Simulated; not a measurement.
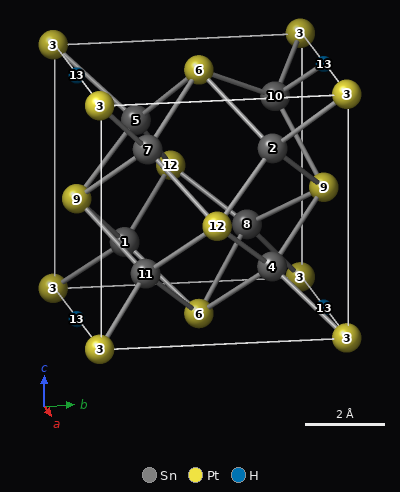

Fig. 1: The structure as given in the input (ball-and-stick view of the cell of the calculation, seen slightly off an axis; atoms are numbered from 1 in the order of the input).

Molecular dynamics of Sn8Pt4H (part 1 of 4)

System: Sn8Pt4H (defect cell, 13 atoms in the cell).
Method: DFT LDA, scalar-relativistic, plane waves, PAW, no spin polarisation.

The structure derives from an entry of the Crystallography Open Database. It belongs to a series of runs on one base structure; here: dynamics from the start. Figures and captions count atoms from 1; the log counts them from 0 in places.

Input file:
```yaml
crystal:
  lattice:
    - [6.425, 0.0, 0.0]
    - [0.0, 6.425, 0.0]
    - [0.0, 0.0, 6.425]
  atoms:
    - { symbol: Sn, position: [0.23224125, 0.23842737, 0.23881798] }
    - { symbol: Sn, position: [0.77566978, 0.73524279, 0.73561726] }
    - { symbol: Pt, position: [-0.01862242, -0.00331757, -0.00295543] }
    - { symbol: Sn, position: [0.72867867, 0.74211879, 0.23873083] }
    - { symbol: Sn, position: [0.22553184, 0.28554181, 0.73568965] }
    - { symbol: Pt, position: [0.48690456, 0.49116037, -0.00293294] }
    - { symbol: Sn, position: [0.72866188, 0.23836945, 0.7424781] }
    - { symbol: Sn, position: [0.225523, 0.73527616, 0.28593713] }
    - { symbol: Pt, position: [0.4869297, -0.00333309, 0.49151426] }
    - { symbol: Sn, position: [0.32117947, 0.83098874, 0.83135938] }
    - { symbol: Sn, position: [0.72157772, 0.2313699, 0.23172971] }
    - { symbol: Pt, position: [-0.03458455, 0.47526946, 0.47570435] }
    - { symbol: H, position: [0.48719531, -0.00293639, -0.00259448] }
basis:
  ecutwfc: 420.0
kpoints:
  mp_grid: { grid: [3, 3, 3] }
hamiltonian:
  xc: lda
scf:
  occupations: { method: fermi_dirac, width: 0.15 }
  lower_state_search: "off"
md:
  timestep: 0.5
  n_steps: 290
  ensemble: nvt_langevin
  temperature: 1500.0
  initial_velocities: maxwell_boltzmann
  seed: 771209
  friction: 0.02
```

Launch command:
```bash
dft run input.yaml --threads 4 --pin off --max-ram 10240MiB --backend cpu --events-out ev --progress --plain --runs-dir out
```

The program's output:
```
Warning: md: disabling space-group detection — thermal motion breaks the input geometry's symmetry, so no spatial operation reduces the k-mesh or symmetrises the density; time reversal is kept, so that k and −k are solved as one point where they differ and the mesh holds both, and exact exchange and, on two spinor components, a DFT+U term hold to it where the run has them: on two components no moment then forms, and a state that bears one, which a typed moment (crystal.atoms[].spin; refused beside efield: under a hybrid functional) reaches, can lie lower, under hf by electronvolts; crystal.symmetry.detect: false (a key that needs symmetry detection or time reversal refuses this as the deck is read) with time_reversal: false beside it drops time reversal too
band count auto-derived: 113 (N_el = 185.0; filled up to band 93; 111 by the electrons, moments and atoms)
Engine: dft, x86_64-unknown-linux-gnu
Pseudopotentials: kind: paw
Pseudopotential: Sn, paw, valence charge 14, recommended cutoff 420 eV (normal), Sn.paw
Pseudopotential: Pt, paw, valence charge 18, recommended cutoff 420 eV (normal), Pt.paw
Pseudopotential: H, paw, valence charge 1, recommended cutoff 420 eV (normal), H.paw
Functional definition: SPW92
  exchange = slater_x
  correlation = pw_c
Crystal: 13 atoms, lattice volume = 265.228 Å³
Basis set: ecut = 420 eV, 5185 PW (Γ)
Bands: 113, of which v1, the nominal top of the filled ones, is band 93 counted from 1 (92 counted from 0)
Symmetry: 1 space group operations
k-points: 14 of 27 (time reversal used)
Non-local potential: Sn, projectors of the file, l = 0: 2, l = 1: 2, l = 2: 2, l = 3: 2
Non-local potential: Pt, projectors of the file, l = 0: 3, l = 1: 2, l = 2: 2, l = 3: 1
Non-local potential: H, projectors of the file, l = 0: 2, l = 1: 1
PAW form: soft (Blöchl's): semilocal exchange-correlation on the pseudo side does not see the compensation charge
PAW frozen core: Sn, regenerated for the run's functional, and the local potential with it (the file was generated under x = pbe(κ = 0.804, μ = 0.2195149727645171), c = pbe(β = 0.06672455060314922))
PAW frozen core: Pt, regenerated for the run's functional, and the local potential with it (the file was generated under x = pbe(κ = 0.804, μ = 0.2195149727645171), c = pbe(β = 0.06672455060314922))
PAW one-centre angular grid: Sn, 590 points (default); XC on 64 Gauss nodes
PAW one-centre angular grid: Pt, 590 points (default); XC on 64 Gauss nodes
PAW one-centre angular grid: H, 110 points (default); XC on 64 Gauss nodes
Initial density: superposition of atomic densities (neutral atoms: chi_scale 0, normalization atom), corrected by the library's trained network
Initial wavefunctions: pseudopotential atomic-orbital guess
Functional: x = slater, c = lda
SCF iter   1: F=—  HF=-96036.595080 eV  |F-HF|=—  |Δ(HF+E_count)|=         —  Δρ=7.68e-3  dr2=1.02e-1  ethr=1.77e-3  ⟨swp⟩=6.7  Hψ=6184  notcnv=0  defer=3
preconditioner: auto → LDOS  [metal: Δε(μ)=0.059 eV  Ē_g=17.058 eV  σ=0.150 eV  W_gap=0.10  n_scr=80 (ndim 8)  ℏωp=28.2 eV  f_vac=0.033  D(μ)=4.66/eV (n_scr^D=26)  β→1.0]
SCF iter   2: F=—  HF=-96036.578255 eV  |F-HF|=—  |Δ(HF+E_count)|=   1.68e-2  Δρ=3.71e-3  dr2=3.41e-2  ethr=5.51e-5  ⟨swp⟩=2.0  Hψ=3143  notcnv=0  defer=28
SCF iter   3: F=—  HF=-96036.560913 eV  |F-HF|=—  |Δ(HF+E_count)|=   1.73e-2  Δρ=7.87e-4  dr2=1.73e-3  ethr=1.84e-5  ⟨swp⟩=2.0  Hψ=2631  notcnv=0  defer=28
SCF iter   4: F=—  HF=-96036.560522 eV  |F-HF|=—  |Δ(HF+E_count)|=   3.90e-4  Δρ=2.63e-4  dr2=1.66e-4  ethr=9.37e-7  ⟨swp⟩=2.4  Hψ=2945  notcnv=0  defer=28
SCF iter   5: F=—  HF=-96036.560475 eV  |F-HF|=—  |Δ(HF+E_count)|=   4.73e-5  Δρ=3.78e-5  dr2=2.72e-6  ethr=8.95e-8  ⟨swp⟩=2.1  Hψ=2735  notcnv=0  defer=28
SCF iter   6: F=—  HF=-96036.560351 eV  |F-HF|=—  |Δ(HF+E_count)|=   1.24e-4  Δρ=1.24e-5  dr2=3.68e-7  ethr=1.47e-9  ⟨swp⟩=2.0  Hψ=2708  notcnv=0  defer=28
SCF iter   7: F=—  HF=-96036.560351 eV  |F-HF|=—  |Δ(HF+E_count)|=   8.48e-9  Δρ=3.53e-6  dr2=2.71e-8  ethr=1.99e-10  ⟨swp⟩=2.0  Hψ=2760  notcnv=0  defer=28
SCF iter   8: F=-96036.560351 eV  HF=-96036.560351 eV  |F-HF|=1.31e-10  |Δ(HF+E_count)|=  1.16e-10  Δρ=6.56e-7  dr2=8.62e-10  ethr=7.03e-12  ⟨swp⟩=4.2  Hψ=4784  notcnv=0
SCF 1 converged in 8 iterations: F = -96036.560351 eV  dr2 = 8.62e-10
  greatest PAW one-centre occupation: 1.000 electrons in one spin orbital (limit 2), on the Pt atom at site 11 (counted from 0), in its partial waves of l = 0
md step     0: t =     0.00 fs  T =  1384.6 K  F+E_penalty+E_count = -96036.56035119 eV  E_kin = 2.326680 eV  (8 SCF iters)
Initial density: handed on by an earlier stage of this run
Initial wavefunctions: those handed on with the density
iter 1 solved again at ethr=1.44e-6 eV; its pass at ethr=3.10e-3 eV (dr2=2.67e-3 eV) is discarded
SCF iter   1: F=—  HF=-96036.557755 eV  |F-HF|=—  |Δ(HF+E_count)|=         —  Δρ=1.08e-3  dr2=2.61e-3  ethr=1.44e-6  ⟨swp⟩=2.1  Hψ=6751  notcnv=0
preconditioner: auto → LDOS  [metal: Δε(μ)=0.068 eV  Ē_g=17.111 eV  σ=0.150 eV  W_gap=0.11  n_scr=80 (ndim 8)  ℏωp=28.2 eV  f_vac=0.033  D(μ)=4.73/eV (n_scr^D=26)  β→1.0]
SCF iter   2: F=—  HF=-96036.557061 eV  |F-HF|=—  |Δ(HF+E_count)|=   6.94e-4  Δρ=2.35e-4  dr2=2.98e-4  ethr=1.41e-6  ⟨swp⟩=2.0  Hψ=2171  notcnv=0
SCF iter   3: F=—  HF=-96036.556987 eV  |F-HF|=—  |Δ(HF+E_count)|=   7.38e-5  Δρ=1.28e-4  dr2=8.27e-5  ethr=1.61e-7  ⟨swp⟩=2.0  Hψ=2659  notcnv=0
SCF iter   4: F=—  HF=-96036.556962 eV  |F-HF|=—  |Δ(HF+E_count)|=   2.53e-5  Δρ=1.77e-5  dr2=1.08e-6  ethr=4.47e-8  ⟨swp⟩=2.0  Hψ=2575  notcnv=0
SCF iter   5: F=—  HF=-96036.556852 eV  |F-HF|=—  |Δ(HF+E_count)|=   1.10e-4  Δρ=4.44e-6  dr2=7.31e-8  ethr=5.86e-10  ⟨swp⟩=2.0  Hψ=2631  notcnv=0
SCF iter   6: F=-96036.556852 eV  HF=-96036.556852 eV  |F-HF|=5.82e-11  |Δ(HF+E_count)|=   1.90e-8  Δρ=9.06e-7  dr2=1.41e-9  ethr=7.03e-12  ⟨swp⟩=5.0  Hψ=5098  notcnv=0
SCF 2 converged in 6 iterations: F = -96036.556852 eV  dr2 = 1.41e-9
md step     1: t =     0.50 fs  T =  1332.2 K  F+E_penalty+E_count = -96036.55685171 eV  E_kin = 2.238647 eV  (6 SCF iters)
[... from here on the SCF iterations and repeated set-up lines of each step are left out, up to the last step ...]
md step     2: t =     1.00 fs  T =  1320.2 K  F+E_penalty+E_count = -96036.54753521 eV  E_kin = 2.218456 eV  (6 SCF iters)
md step     3: t =     1.50 fs  T =  1324.4 K  F+E_penalty+E_count = -96036.53291820 eV  E_kin = 2.225525 eV  (6 SCF iters)
md step     4: t =     2.00 fs  T =  1393.0 K  F+E_penalty+E_count = -96036.51287738 eV  E_kin = 2.340762 eV  (6 SCF iters)
md step     5: t =     2.50 fs  T =  1411.0 K  F+E_penalty+E_count = -96036.48763972 eV  E_kin = 2.371061 eV  (4 SCF iters)
md step     6: t =     3.00 fs  T =  1307.0 K  F+E_penalty+E_count = -96036.45958940 eV  E_kin = 2.196265 eV  (5 SCF iters)
md step     7: t =     3.50 fs  T =  1342.4 K  F+E_penalty+E_count = -96036.42859907 eV  E_kin = 2.255707 eV  (4 SCF iters)
md step     8: t =     4.00 fs  T =  1399.6 K  F+E_penalty+E_count = -96036.39300862 eV  E_kin = 2.351914 eV  (4 SCF iters)
md step     9: t =     4.50 fs  T =  1392.6 K  F+E_penalty+E_count = -96036.35500000 eV  E_kin = 2.340061 eV  (4 SCF iters)
md step    10: t =     5.00 fs  T =  1422.2 K  F+E_penalty+E_count = -96036.31596297 eV  E_kin = 2.389876 eV  (6 SCF iters)
md step    11: t =     5.50 fs  T =  1421.3 K  F+E_penalty+E_count = -96036.27633584 eV  E_kin = 2.388251 eV  (4 SCF iters)
md step    12: t =     6.00 fs  T =  1476.9 K  F+E_penalty+E_count = -96036.23639090 eV  E_kin = 2.481762 eV  (4 SCF iters)
md step    13: t =     6.50 fs  T =  1402.8 K  F+E_penalty+E_count = -96036.19797178 eV  E_kin = 2.357245 eV  (4 SCF iters)
md step    14: t =     7.00 fs  T =  1298.1 K  F+E_penalty+E_count = -96036.16227243 eV  E_kin = 2.181329 eV  (4 SCF iters)
md step    15: t =     7.50 fs  T =  1306.7 K  F+E_penalty+E_count = -96036.12636338 eV  E_kin = 2.195809 eV  (4 SCF iters)
md step    16: t =     8.00 fs  T =  1391.4 K  F+E_penalty+E_count = -96036.09051598 eV  E_kin = 2.338141 eV  (4 SCF iters)
md step    17: t =     8.50 fs  T =  1332.8 K  F+E_penalty+E_count = -96036.05788178 eV  E_kin = 2.239557 eV  (4 SCF iters)
md step    18: t =     9.00 fs  T =  1235.9 K  F+E_penalty+E_count = -96036.02868343 eV  E_kin = 2.076728 eV  (4 SCF iters)
md step    19: t =     9.50 fs  T =  1274.1 K  F+E_penalty+E_count = -96036.00229311 eV  E_kin = 2.140926 eV  (5 SCF iters)
md step    20: t =    10.00 fs  T =  1217.7 K  F+E_penalty+E_count = -96035.97747313 eV  E_kin = 2.046257 eV  (6 SCF iters)
md step    21: t =    10.50 fs  T =  1195.5 K  F+E_penalty+E_count = -96035.95202884 eV  E_kin = 2.008936 eV  (4 SCF iters)
md step    22: t =    11.00 fs  T =  1190.4 K  F+E_penalty+E_count = -96035.93054383 eV  E_kin = 2.000331 eV  (5 SCF iters)
md step    23: t =    11.50 fs  T =  1177.5 K  F+E_penalty+E_count = -96035.91447176 eV  E_kin = 1.978691 eV  (4 SCF iters)
md step    24: t =    12.00 fs  T =  1113.9 K  F+E_penalty+E_count = -96035.90346021 eV  E_kin = 1.871752 eV  (4 SCF iters)
md step    25: t =    12.50 fs  T =  1117.9 K  F+E_penalty+E_count = -96035.89788687 eV  E_kin = 1.878542 eV  (4 SCF iters)
md step    26: t =    13.00 fs  T =  1071.8 K  F+E_penalty+E_count = -96035.89373592 eV  E_kin = 1.801007 eV  (4 SCF iters)
md step    27: t =    13.50 fs  T =  1062.8 K  F+E_penalty+E_count = -96035.89277554 eV  E_kin = 1.785828 eV  (4 SCF iters)
md step    28: t =    14.00 fs  T =   968.6 K  F+E_penalty+E_count = -96035.89872144 eV  E_kin = 1.627560 eV  (4 SCF iters)
md step    29: t =    14.50 fs  T =   962.3 K  F+E_penalty+E_count = -96035.90854198 eV  E_kin = 1.616993 eV  (4 SCF iters)
md step    30: t =    15.00 fs  T =   992.6 K  F+E_penalty+E_count = -96035.91880356 eV  E_kin = 1.667881 eV  (6 SCF iters)
md step    31: t =    15.50 fs  T =   986.1 K  F+E_penalty+E_count = -96035.92827807 eV  E_kin = 1.656981 eV  (4 SCF iters)
md step    32: t =    16.00 fs  T =  1010.9 K  F+E_penalty+E_count = -96035.93777046 eV  E_kin = 1.698780 eV  (4 SCF iters)
md step    33: t =    16.50 fs  T =  1031.5 K  F+E_penalty+E_count = -96035.94979423 eV  E_kin = 1.733298 eV  (5 SCF iters)
md step    34: t =    17.00 fs  T =   995.1 K  F+E_penalty+E_count = -96035.96471847 eV  E_kin = 1.672141 eV  (4 SCF iters)
md step    35: t =    17.50 fs  T =   953.9 K  F+E_penalty+E_count = -96035.97857967 eV  E_kin = 1.602840 eV  (4 SCF iters)
md step    36: t =    18.00 fs  T =  1084.4 K  F+E_penalty+E_count = -96035.99099131 eV  E_kin = 1.822141 eV  (5 SCF iters)
md step    37: t =    18.50 fs  T =  1031.2 K  F+E_penalty+E_count = -96036.00424752 eV  E_kin = 1.732825 eV  (4 SCF iters)
md step    38: t =    19.00 fs  T =   928.7 K  F+E_penalty+E_count = -96036.01773703 eV  E_kin = 1.560491 eV  (4 SCF iters)
md step    39: t =    19.50 fs  T =   964.4 K  F+E_penalty+E_count = -96036.03254967 eV  E_kin = 1.620524 eV  (4 SCF iters)
md step    40: t =    20.00 fs  T =  1057.0 K  F+E_penalty+E_count = -96036.04895539 eV  E_kin = 1.776092 eV  (6 SCF iters)
md step    41: t =    20.50 fs  T =  1053.1 K  F+E_penalty+E_count = -96036.06646901 eV  E_kin = 1.769604 eV  (4 SCF iters)
md step    42: t =    21.00 fs  T =  1136.0 K  F+E_penalty+E_count = -96036.08266567 eV  E_kin = 1.908901 eV  (4 SCF iters)
md step    43: t =    21.50 fs  T =  1066.7 K  F+E_penalty+E_count = -96036.09646619 eV  E_kin = 1.792394 eV  (4 SCF iters)
md step    44: t =    22.00 fs  T =  1083.9 K  F+E_penalty+E_count = -96036.10831981 eV  E_kin = 1.821366 eV  (4 SCF iters)
md step    45: t =    22.50 fs  T =  1067.7 K  F+E_penalty+E_count = -96036.11710988 eV  E_kin = 1.794219 eV  (4 SCF iters)
md step    46: t =    23.00 fs  T =  1008.3 K  F+E_penalty+E_count = -96036.12149975 eV  E_kin = 1.694252 eV  (4 SCF iters)
md step    47: t =    23.50 fs  T =   893.6 K  F+E_penalty+E_count = -96036.12036727 eV  E_kin = 1.501617 eV  (4 SCF iters)
md step    48: t =    24.00 fs  T =   902.3 K  F+E_penalty+E_count = -96036.11460935 eV  E_kin = 1.516212 eV  (4 SCF iters)
md step    49: t =    24.50 fs  T =   924.5 K  F+E_penalty+E_count = -96036.10307129 eV  E_kin = 1.553454 eV  (4 SCF iters)
md step    50: t =    25.00 fs  T =   940.2 K  F+E_penalty+E_count = -96036.08585162 eV  E_kin = 1.579960 eV  (6 SCF iters)
md step    51: t =    25.50 fs  T =   900.0 K  F+E_penalty+E_count = -96036.06579579 eV  E_kin = 1.512422 eV  (5 SCF iters)
md step    52: t =    26.00 fs  T =   939.7 K  F+E_penalty+E_count = -96036.04460226 eV  E_kin = 1.579067 eV  (4 SCF iters)
md step    53: t =    26.50 fs  T =   995.3 K  F+E_penalty+E_count = -96036.02344906 eV  E_kin = 1.672456 eV  (4 SCF iters)
md step    54: t =    27.00 fs  T =   965.7 K  F+E_penalty+E_count = -96036.00254012 eV  E_kin = 1.622787 eV  (4 SCF iters)
md step    55: t =    27.50 fs  T =   958.3 K  F+E_penalty+E_count = -96035.98060969 eV  E_kin = 1.610356 eV  (4 SCF iters)
md step    56: t =    28.00 fs  T =  1006.8 K  F+E_penalty+E_count = -96035.95783351 eV  E_kin = 1.691771 eV  (4 SCF iters)
md step    57: t =    28.50 fs  T =   985.4 K  F+E_penalty+E_count = -96035.93729719 eV  E_kin = 1.655835 eV  (4 SCF iters)
md step    58: t =    29.00 fs  T =   916.2 K  F+E_penalty+E_count = -96035.91839566 eV  E_kin = 1.539603 eV  (4 SCF iters)
md step    59: t =    29.50 fs  T =   947.5 K  F+E_penalty+E_count = -96035.89846574 eV  E_kin = 1.592174 eV  (4 SCF iters)
md step    60: t =    30.00 fs  T =  1001.6 K  F+E_penalty+E_count = -96035.87792874 eV  E_kin = 1.683045 eV  (6 SCF iters)
md step    61: t =    30.50 fs  T =   924.0 K  F+E_penalty+E_count = -96035.85871415 eV  E_kin = 1.552598 eV  (4 SCF iters)
md step    62: t =    31.00 fs  T =   961.3 K  F+E_penalty+E_count = -96035.83922466 eV  E_kin = 1.615341 eV  (4 SCF iters)
md step    63: t =    31.50 fs  T =   901.4 K  F+E_penalty+E_count = -96035.81852560 eV  E_kin = 1.514611 eV  (4 SCF iters)
md step    64: t =    32.00 fs  T =   899.5 K  F+E_penalty+E_count = -96035.79820132 eV  E_kin = 1.511511 eV  (4 SCF iters)
md step    65: t =    32.50 fs  T =   885.5 K  F+E_penalty+E_count = -96035.77857549 eV  E_kin = 1.487947 eV  (4 SCF iters)
md step    66: t =    33.00 fs  T =   886.6 K  F+E_penalty+E_count = -96035.76259693 eV  E_kin = 1.489828 eV  (4 SCF iters)
md step    67: t =    33.50 fs  T =   957.6 K  F+E_penalty+E_count = -96035.74972287 eV  E_kin = 1.609145 eV  (4 SCF iters)
md step    68: t =    34.00 fs  T =   999.1 K  F+E_penalty+E_count = -96035.73576767 eV  E_kin = 1.678842 eV  (4 SCF iters)
md step    69: t =    34.50 fs  T =   927.8 K  F+E_penalty+E_count = -96035.72070895 eV  E_kin = 1.559127 eV  (4 SCF iters)
md step    70: t =    35.00 fs  T =   939.2 K  F+E_penalty+E_count = -96035.70500130 eV  E_kin = 1.578204 eV  (6 SCF iters)
md step    71: t =    35.50 fs  T =   924.2 K  F+E_penalty+E_count = -96035.68913412 eV  E_kin = 1.552949 eV  (4 SCF iters)
md step    72: t =    36.00 fs  T =   976.7 K  F+E_penalty+E_count = -96035.67220919 eV  E_kin = 1.641263 eV  (4 SCF iters)
md step    73: t =    36.50 fs  T =   944.7 K  F+E_penalty+E_count = -96035.65461891 eV  E_kin = 1.587487 eV  (4 SCF iters)
md step    74: t =    37.00 fs  T =   987.2 K  F+E_penalty+E_count = -96035.63500933 eV  E_kin = 1.658937 eV  (4 SCF iters)
md step    75: t =    37.50 fs  T =   955.7 K  F+E_penalty+E_count = -96035.61092261 eV  E_kin = 1.605943 eV  (4 SCF iters)
```

The LDA dynamics run behind this (13 atoms in its input) took 23 min of wall time on 4 threads of Intel Xeon Platinum 8488C (Sapphire Rapids), with a peak memory of 1.3 GiB. The host was shared with other jobs. The program was a development build.
